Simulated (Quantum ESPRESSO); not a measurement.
# How the atoms sit in LiNO₃

LiNO₃, trigonal, space group R3̄c (No. 167), with a = 4.722 Å and c = 15.068 Å. Cell and atoms were relaxed with vdW-DF in Quantum ESPRESSO.

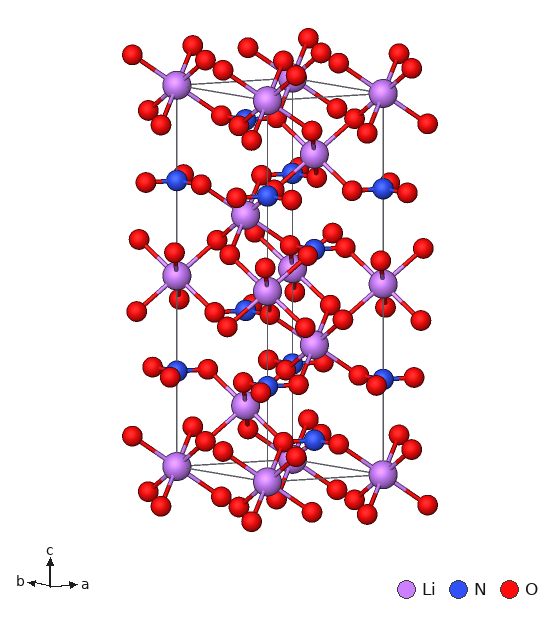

Thin lines mark the conventional cell. Atoms beyond the cell are drawn where they complete the neighbours of those inside.

Around each Li lie six O, at the corners of a regular octahedron, 2.15 Å away. Each N has three O neighbours, 1.26 Å away, in a flat triangle. The LiO₆ octahedra share corners with one another. Each O is bound to two Li and one N. The bonds link all atoms into one three-dimensional net.

The conventional cell holds 6 formula units in 291.0 Å³, which makes a density of 2.36 g/cm³.

Cost of the run (Quantum ESPRESSO's pw.x, cell relaxation, vdW-DF-cx, LiNO3, 10 atoms, k-mesh 6×6×6, cutoff 612.3 eV): 4.7 min of wall time on 4 MPI ranks of Arm Neoverse V1, shared host.

[This study's Quantum ESPRESSO runs used version 7.5.]
